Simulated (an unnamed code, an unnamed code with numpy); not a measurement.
# MoS2: doping and the phonons, part 2 of 2

Does heavy doping soften MoS2? The cell was relaxed beforehand at this level; its volume lies 1.1 % over that of the starting entry.

unnamed code; DFT PBEsol, scalar-relativistic, plane waves, PAW.

So far. Step 2 (Tight relaxation): Little changed from the start: no atom moved by 0.005 Å and no cell edge by 0.1 %. The relaxed cell has a = 3.143, c = 18.845 Å (conventional setting).

## 7. Ground state, charge -0.06 e/cell

File input.yaml:

```yaml
crystal:
  lattice:
    - [1.5715565386, 0.9073384205, 6.2818310899]
    - [-1.5715565386, 0.9073384205, 6.2818310899]
    - [0.0, -1.8146773514, 6.2818310162]
  atoms:
    - { symbol: Mo, position: [1.0001015299, 0.0001015299, 0.0001015299] }
    - { symbol: S, position: [0.2507717686, 0.2507717686, 0.2507717686] }
    - { symbol: S, position: [0.4161267015, 0.4161267015, 0.4161267015] }
total_charge: -0.06
kpoints:
  mp_grid: { grid: [12, 12, 12] }
hamiltonian:
  xc: pbesol
scf:
  occupations: { method: fermi_dirac, width: 0.05 }
  n_extra_bands: 9
output:
  forces: true
  stress: true
  eigenvalues: true
  populations: true
```

Run with:

```sh
dft run input.yaml --threads 4 --pin off --max-ram 8192MiB --backend cpu --events-out ev --progress --plain --runs-dir out
```

Numbers of over 12 decimals in the logs are rounded to 6 here.

What it wrote:

```text
[...]
Crystal: 3 atoms, lattice volume = 53.745 Å³
Basis set: ecut = 420 eV, 1029 PW (Γ), FFT grids on a1−a3, a2−a3, a3, exchange–correlation on 48×48×90 points (8 copies of the dense FFT grid, shifted against one another)
Bands: 23, of which v1, the nominal top of the filled ones, is band 13 counted from 1 (12 counted from 0)
Symmetry: 6 space group operations
[...]
k-point 2: bands = [... 9 lower, 7.8930, 8.0087, 9.3954, 9.6204, 12.2453, 12.8810, 12.9216, 13.5102, ... 6 higher]
  k-point 188: bands = [... 9 lower, 7.4454, 8.6149, 8.6149, 10.6903, 12.9839, 12.9839, 13.1723, 13.1723, ... 6 higher]
--- Löwdin populations: 3 sites ---
  site symbol       q [e]
     0     Mo     13.7303
     1      S      6.0584
     2      S      6.0612
  spilling = 0.008063 (of n_electrons = 26.060000)
[key lines of the parts left out:]
SCF converged after 7 iterations
Free energy (F): -6669.464338 eV
Fermi energy:    11.807775 eV
P = ⅓ Tr σ = -0.0393 GPa (-0.393 kbar)
```

Wall time 5.3 s (4 threads of Arm Neoverse V2, shared host); peak memory 0.54 GiB; 20 s of CPU time.

## 8. Phonons, charge -0.06 e/cell

input.yaml: that of step 7 with these lines changed.

```diff
@@ -18,5 +18,4 @@
 output:
-  forces: true
-  stress: true
   eigenvalues: true
-  populations: true
+phonons:
+  method: dfpt
```

What it wrote:

```text
[...]
Crystal: 3 atoms, lattice volume = 53.745 Å³
Basis set: ecut = 420 eV, 1029 PW (Γ), exchange–correlation on 90×90×90 points (8 copies of the dense FFT grid, shifted against one another)
Bands: 23, of which v1, the nominal top of the filled ones, is band 13 counted from 1 (12 counted from 0)
Symmetry: 6 space group operations
k-points: 476 of 1728 (irreducible under 2 space group operations, time reversal used)
[...]
k-point 2: bands = [... 9 lower, 7.8930, 8.0086, 9.3954, 9.6204, 12.2453, 12.8810, 12.9215, 13.5102, ... 6 higher]
  k-point 475: bands = [... 9 lower, 7.4454, 8.6149, 8.6149, 10.6902, 12.9838, 12.9838, 13.1722, 13.1722, ... 6 higher]
[...]
ASR residual: 6.169e-4 → 0.000e0 eV/Å²; symmetrization residual: 1.283e-5 eV/Å²
  ASR residual per site (eV/Å²): 6.17e-4 2.52e-5 2.62e-5
  Γ frequencies (cm⁻¹): 0.00 0.00 0.00 286.05 286.05 382.72 382.72 390.45 457.40
[...]
[key lines of the parts left out:]
SCF converged after 10 iterations
Free energy (F): -6669.464338 eV
Fermi energy:    11.807735 eV
```

Run time: 2 min. Hardware: 4 threads; peak memory 1.6 GiB; 7.6 min of CPU time.

## 9. Ground state, charge 0 e/cell

input.yaml: that of step 8 with these lines changed.

```diff
@@ -9,3 +9,2 @@
     - { symbol: S, position: [0.4161267015, 0.4161267015, 0.4161267015] }
-total_charge: -0.06
 kpoints:
@@ -18,4 +17,5 @@
 output:
+  forces: true
+  stress: true
   eigenvalues: true
-phonons:
-  method: dfpt
+  populations: true
```

What it wrote:

```text
[...]
Crystal: 3 atoms, lattice volume = 53.745 Å³
Basis set: ecut = 420 eV, 1029 PW (Γ), FFT grids on a1−a3, a2−a3, a3, exchange–correlation on 48×48×90 points (8 copies of the dense FFT grid, shifted against one another)
Bands: 22, of which v1, the nominal top of the filled ones, is band 13 counted from 1 (12 counted from 0)
Symmetry: 6 space group operations
[...]
k-point 2: bands = [... 9 lower, 7.8798, 7.9985, 9.3929, 9.6177, 12.2406, 12.8706, 12.9113, 13.5006, ... 5 higher]
  k-point 188: bands = [... 9 lower, 7.4310, 8.6026, 8.6026, 10.6782, 12.9761, 12.9761, 13.1643, 13.1643, ... 5 higher]
--- Löwdin populations: 3 sites ---
  site symbol       q [e]
     0     Mo     13.7116
     1      S      6.0395
     2      S      6.0423
  spilling = 0.007948 (of n_electrons = 26.000000)
[key lines of the parts left out:]
SCF converged after 8 iterations
Free energy (F): -6670.167980 eV
Fermi energy:    11.135780 eV
P = ⅓ Tr σ = 0.0020 GPa (0.020 kbar)
```

Run time: 5.1 s. Hardware: 4 threads; peak memory 0.53 GiB; 20 s of CPU time.

At this level the gap is 1.00 eV on the k-mesh of the self-consistent run, which can miss the band edges.

## 10. Phonons, charge 0 e/cell

input.yaml: that of step 9 with these lines changed.

```diff
@@ -17,5 +17,4 @@
 output:
-  forces: true
-  stress: true
   eigenvalues: true
-  populations: true
+phonons:
+  method: dfpt
```

What it wrote:

```text
[...]
Crystal: 3 atoms, lattice volume = 53.745 Å³
Basis set: ecut = 420 eV, 1029 PW (Γ), exchange–correlation on 90×90×90 points (8 copies of the dense FFT grid, shifted against one another)
Bands: 22, of which v1, the nominal top of the filled ones, is band 13 counted from 1 (12 counted from 0)
Symmetry: 6 space group operations
k-points: 476 of 1728 (irreducible under 2 space group operations, time reversal used)
[...]
k-point 2: bands = [... 9 lower, 7.8798, 7.9985, 9.3929, 9.6177, 12.2406, 12.8706, 12.9113, 13.5006, ... 5 higher]
  k-point 475: bands = [... 9 lower, 7.4309, 8.6026, 8.6026, 10.6782, 12.9761, 12.9761, 13.1643, 13.1643, ... 5 higher]
[...]
ASR residual: 9.001e-5 → 0.000e0 eV/Å²; symmetrization residual: 1.204e-5 eV/Å²
  ASR residual per site (eV/Å²): 9.00e-5 4.51e-5 2.63e-5
  Γ frequencies (cm⁻¹): 0.00 0.00 0.00 286.51 286.51 384.67 384.67 406.95 467.77
[...]
[key lines of the parts left out:]
SCF converged after 11 iterations
Free energy (F): -6670.167980 eV
Fermi energy:    11.135777 eV
```

It took 1.9 min on 4 threads; peak memory 1.6 GiB.

## 11. Self-consistent run, charge 0.06 e/cell

input.yaml: that of step 10 with these lines changed.

```diff
@@ -9,2 +9,3 @@
     - { symbol: S, position: [0.4161267015, 0.4161267015, 0.4161267015] }
+total_charge: 0.06
 kpoints:
@@ -17,4 +18,5 @@
 output:
+  forces: true
+  stress: true
   eigenvalues: true
-phonons:
-  method: dfpt
+  populations: true
```

What it wrote:

```text
[...]
Crystal: 3 atoms, lattice volume = 53.745 Å³
Basis set: ecut = 420 eV, 1029 PW (Γ), FFT grids on a1−a3, a2−a3, a3, exchange–correlation on 48×48×90 points (8 copies of the dense FFT grid, shifted against one another)
Bands: 22, of which v1, the nominal top of the filled ones, is band 13 counted from 1 (12 counted from 0)
Symmetry: 6 space group operations
[...]
k-point 2: bands = [... 9 lower, 7.8692, 7.9817, 9.3796, 9.6055, 12.2335, 12.8591, 12.8954, 13.4847, ... 5 higher]
  k-point 188: bands = [... 9 lower, 7.4202, 8.5834, 8.5834, 10.6515, 12.9626, 12.9626, 13.1539, 13.1539, ... 5 higher]
--- Löwdin populations: 3 sites ---
  site symbol       q [e]
     0     Mo     13.6923
     1      S      6.0200
     2      S      6.0228
  spilling = 0.007902 (of n_electrons = 25.940000)
[key lines of the parts left out:]
SCF converged after 8 iterations
Free energy (F): -6670.793009 eV
Fermi energy:    10.211852 eV
P = ⅓ Tr σ = 0.0825 GPa (0.825 kbar)
```

Elapsed: 5.1 s, on 4 threads; peak memory 0.54 GiB; 19 s of CPU time.

## 12. Phonons, charge 0.06 e/cell

input.yaml: that of step 11 with these lines changed.

```diff
@@ -18,5 +18,4 @@
 output:
-  forces: true
-  stress: true
   eigenvalues: true
-  populations: true
+phonons:
+  method: dfpt
```

What it wrote:

```text
[...]
Crystal: 3 atoms, lattice volume = 53.745 Å³
Basis set: ecut = 420 eV, 1029 PW (Γ), exchange–correlation on 90×90×90 points (8 copies of the dense FFT grid, shifted against one another)
Bands: 22, of which v1, the nominal top of the filled ones, is band 13 counted from 1 (12 counted from 0)
Symmetry: 6 space group operations
k-points: 476 of 1728 (irreducible under 2 space group operations, time reversal used)
[...]
k-point 2: bands = [... 9 lower, 7.8693, 7.9817, 9.3796, 9.6055, 12.2336, 12.8591, 12.8954, 13.4847, ... 5 higher]
  k-point 475: bands = [... 9 lower, 7.4202, 8.5834, 8.5834, 10.6515, 12.9626, 12.9626, 13.1539, 13.1539, ... 5 higher]
[...]
ASR residual: 5.885e-5 → 0.000e0 eV/Å²; symmetrization residual: 1.237e-5 eV/Å²
  ASR residual per site (eV/Å²): 5.89e-5 1.43e-5 1.93e-5
  Γ frequencies (cm⁻¹): 0.00 0.00 0.00 284.12 284.12 385.67 385.67 404.02 458.37
[...]
[key lines of the parts left out:]
SCF converged after 12 iterations
Free energy (F): -6670.793009 eV
Fermi energy:    10.211864 eV
```

Run time: 1.9 min. Hardware: 4 threads; peak memory 1.6 GiB; 7.4 min of CPU time.

## 13. Self-consistent run, charge 0.18 e/cell

input.yaml: that of step 12 with these lines changed.

```diff
@@ -9,3 +9,3 @@
     - { symbol: S, position: [0.4161267015, 0.4161267015, 0.4161267015] }
-total_charge: 0.06
+total_charge: 0.18
 kpoints:
@@ -18,4 +18,5 @@
 output:
+  forces: true
+  stress: true
   eigenvalues: true
-phonons:
-  method: dfpt
+  populations: true
```

What it wrote:

```text
[...]
Crystal: 3 atoms, lattice volume = 53.745 Å³
Basis set: ecut = 420 eV, 1029 PW (Γ), FFT grids on a1−a3, a2−a3, a3, exchange–correlation on 48×48×90 points (8 copies of the dense FFT grid, shifted against one another)
Bands: 22, of which v1, the nominal top of the filled ones, is band 13 counted from 1 (12 counted from 0)
Symmetry: 6 space group operations
[...]
k-point 2: bands = [... 9 lower, 7.8347, 7.9485, 9.3586, 9.5886, 12.2157, 12.8303, 12.8645, 13.4549, ... 5 higher]
  k-point 188: bands = [... 9 lower, 7.3836, 8.5457, 8.5457, 10.6112, 12.9362, 12.9362, 13.1293, 13.1293, ... 5 higher]
--- Löwdin populations: 3 sites ---
  site symbol       q [e]
     0     Mo     13.6517
     1      S      5.9814
     2      S      5.9843
  spilling = 0.007850 (of n_electrons = 25.820000)
[key lines of the parts left out:]
SCF converged after 7 iterations
Free energy (F): -6671.998613 eV
Fermi energy:    9.929833 eV
P = ⅓ Tr σ = 0.4888 GPa (4.888 kbar)
```

The job ended after 5.3 s (4 threads; peak memory 0.53 GiB; 20 s of CPU time).

## 14. Phonons, charge 0.18 e/cell

input.yaml: that of step 13 with these lines changed.

```diff
@@ -18,5 +18,4 @@
 output:
-  forces: true
-  stress: true
   eigenvalues: true
-  populations: true
+phonons:
+  method: dfpt
```

What it wrote:

```text
[...]
Crystal: 3 atoms, lattice volume = 53.745 Å³
Basis set: ecut = 420 eV, 1029 PW (Γ), exchange–correlation on 90×90×90 points (8 copies of the dense FFT grid, shifted against one another)
Bands: 22, of which v1, the nominal top of the filled ones, is band 13 counted from 1 (12 counted from 0)
Symmetry: 6 space group operations
k-points: 476 of 1728 (irreducible under 2 space group operations, time reversal used)
[...]
k-point 2: bands = [... 9 lower, 7.8347, 7.9485, 9.3585, 9.5886, 12.2157, 12.8303, 12.8645, 13.4549, ... 5 higher]
  k-point 475: bands = [... 9 lower, 7.3835, 8.5456, 8.5456, 10.6111, 12.9362, 12.9362, 13.1293, 13.1293, ... 5 higher]
[...]
ASR residual: 1.279e-4 → 0.000e0 eV/Å²; symmetrization residual: 1.615e-5 eV/Å²
  ASR residual per site (eV/Å²): 1.28e-4 2.20e-5 3.90e-5
  Γ frequencies (cm⁻¹): 0.00 0.00 0.00 277.85 277.85 384.57 384.57 393.05 443.89
[...]
[key lines of the parts left out:]
SCF converged after 10 iterations
Free energy (F): -6671.998613 eV
Fermi energy:    9.929798 eV
```

Elapsed: 1.9 min, on 4 threads; peak memory 1.6 GiB.

## 15. Self-consistent run, charge 0.45 e/cell

input.yaml: that of step 14 with these lines changed.

```diff
@@ -9,3 +9,3 @@
     - { symbol: S, position: [0.4161267015, 0.4161267015, 0.4161267015] }
-total_charge: 0.18
+total_charge: 0.45
 kpoints:
@@ -18,4 +18,5 @@
 output:
+  forces: true
+  stress: true
   eigenvalues: true
-phonons:
-  method: dfpt
+  populations: true
```

What it wrote:

```text
[...]
Crystal: 3 atoms, lattice volume = 53.745 Å³
Basis set: ecut = 420 eV, 1029 PW (Γ), FFT grids on a1−a3, a2−a3, a3, exchange–correlation on 48×48×90 points (8 copies of the dense FFT grid, shifted against one another)
Bands: 22, of which v1, the nominal top of the filled ones, is band 13 counted from 1 (12 counted from 0)
Symmetry: 6 space group operations
[...]
k-point 2: bands = [... 9 lower, 7.7328, 7.8723, 9.3184, 9.5623, 12.1697, 12.7576, 12.7955, 13.3910, ... 5 higher]
  k-point 188: bands = [... 9 lower, 7.3607, 8.4603, 8.4603, 10.5426, 12.8768, 12.8768, 13.0687, 13.0687, ... 5 higher]
--- Löwdin populations: 3 sites ---
  site symbol       q [e]
     0     Mo     13.5631
     1      S      5.8919
     2      S      5.8950
  spilling = 0.007826 (of n_electrons = 25.550000)
[key lines of the parts left out:]
SCF converged after 10 iterations
Free energy (F): -6674.635732 eV
Fermi energy:    9.624911 eV
P = ⅓ Tr σ = 1.7191 GPa (17.191 kbar)
```

Run time: 6.1 s. Hardware: 4 threads; peak memory 0.54 GiB; 24 s of CPU time.

## 16. Phonons, charge 0.45 e/cell

input.yaml: that of step 15 with these lines changed.

```diff
@@ -18,5 +18,4 @@
 output:
-  forces: true
-  stress: true
   eigenvalues: true
-  populations: true
+phonons:
+  method: dfpt
```

What it wrote:

```text
[...]
Crystal: 3 atoms, lattice volume = 53.745 Å³
Basis set: ecut = 420 eV, 1029 PW (Γ), exchange–correlation on 90×90×90 points (8 copies of the dense FFT grid, shifted against one another)
Bands: 22, of which v1, the nominal top of the filled ones, is band 13 counted from 1 (12 counted from 0)
Symmetry: 6 space group operations
k-points: 476 of 1728 (irreducible under 2 space group operations, time reversal used)
[...]
k-point 2: bands = [... 9 lower, 7.7328, 7.8723, 9.3184, 9.5623, 12.1697, 12.7576, 12.7955, 13.3910, ... 5 higher]
  k-point 475: bands = [... 9 lower, 7.3607, 8.4603, 8.4603, 10.5426, 12.8768, 12.8768, 13.0687, 13.0687, ... 5 higher]
[...]
ASR residual: 8.018e-5 → 0.000e0 eV/Å²; symmetrization residual: 1.589e-5 eV/Å²
  ASR residual per site (eV/Å²): 8.02e-5 2.11e-5 1.41e-5
  Γ frequencies (cm⁻¹): 0.00 0.00 0.00 263.98 263.98 375.32 375.32 395.67 409.32
[...]
[key lines of the parts left out:]
SCF converged after 12 iterations
Free energy (F): -6674.635732 eV
Fermi energy:    9.624914 eV
```

Elapsed: 2 min, on 4 threads; peak memory 1.6 GiB.

## 17. The series

This step: DFT PBEsol, scalar-relativistic, plane waves, PAW (unnamed code with numpy post-processing).

At the cell of the ground state; adiabatic phonons, no LO-TO term. Series, by row:

| cell charge x on a uniform background (positive: holes) (e/cell) | carriers (cm^-3) | pressure change (GPa) | gap between the band sets (eV) | Fermi level - valence top (eV) | largest force component (eV/Å) | highest Γ mode (cm⁻¹) | lowest optical Γ mode (cm⁻¹) | lowest mode off Γ (cm⁻¹) |
| --- | --- | --- | --- | --- | --- | --- | --- | --- |
| -0.45 | 8.37e21 | 0.098 | 0.9374 | 1.424 | 0.4593 | 383.4 | 280.3 | - |
| -0.18 | 3.35e21 | -0.06 | 0.9793 | 1.242 | 0.2051 | 435.3 | 284.9 | - |
| -0.06 | 1.12e21 | -0.041 | 0.9966 | 1.117 | 0.075 | 457.4 | 286.1 | - |
| 0 | 0 | 0 | 1.005 | - | 3.00e-4 | 467.8 | 286.5 | - |
| 0.06 | 1.12e21 | 0.081 | 1.025 | -0.4397 | 0.0655 | 458.4 | 284.1 | - |
| 0.18 | 3.35e21 | 0.487 | 1.049 | -0.6813 | 0.1066 | 443.9 | 277.9 | - |
| 0.45 | 8.37e21 | 1.717 | 1.077 | -0.9177 | 0.0174 | 409.3 | 264 | - |

Frequency against cell charge x on a uniform background (positive: holes):

| cell charge x on a uniform background (positive: holes) (e/cell) | highest Γ mode (cm⁻¹) | lowest optical Γ mode (cm⁻¹) |
| --- | --- | --- |
| -0.450 | 383 | 280 |
| -0.180 | 435 | 285 |
| -0.060 | 457 | 286 |
| 0.000 | 468 | 286 |
| 0.060 | 458 | 284 |
| 0.180 | 444 | 278 |
| 0.450 | 409 | 264 |

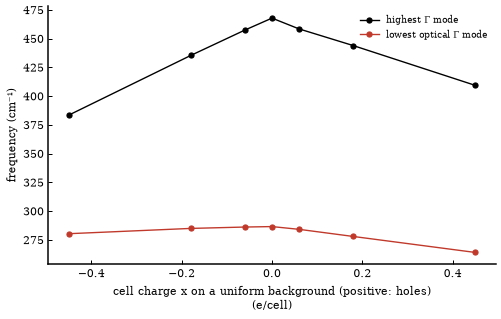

Frequency against cell charge x on a uniform background (positive: holes).

## 18. Outcome

| Item | Value |
| --- | --- |
| cell charge x on a uniform background (positive: holes) (e/cell), first and last | -0.45 and 0.45 |
| pressure change (GPa), first and last | 0.098 and 1.717 |
| gap between the band sets (eV), first and last | 0.9374 and 1.077 |
| Fermi level - valence top (eV), first and last | 1.424 and -0.9177 |
| largest force component (eV/Å), first and last | 0.4593 and 0.0174 |
| highest Γ mode (cm⁻¹), first and last | 383.4 and 409.3 |
| lowest optical Γ mode (cm⁻¹), first and last | 280.3 and 264 |

What this shows: With electrons at 8.4e21 cm⁻³ the highest zone-centre frequency falls by 18.0 %. With holes at 8.4e21 cm⁻³ the highest zone-centre frequency falls by 12.5 %. The highest zone-centre frequency goes from 468 to 409 cm⁻¹ at the last point. Frequencies are ranked by size, not followed by pattern, so where modes cross a single mode can soften far more than these figures show. In the members of the series only the zone centre was solved for the phonons. The ions stay at the places of the neutral crystal. The added charge is neutralised by a uniform background, so no dopant atoms are present, and the pressure of such a cell depends on that convention. Spin–orbit coupling is left out, which can shift and split bands of the heavier elements. If the crystal is layered, the relaxed spacing and all that follows from it lack the dispersion forces that bind the layers.

[Launcher and loader lines and one remark on files are left out of these logs.]

[Logs are printed without paths, hosts, clocks, repeated set-up lines and the standing remarks that a program may print on its own settings, such as how far it seeks lower states.]

[Hosts, paths, dates, database ids (printed as entryN), source tags and the programs' standing remarks are cut or masked in the printed files.]
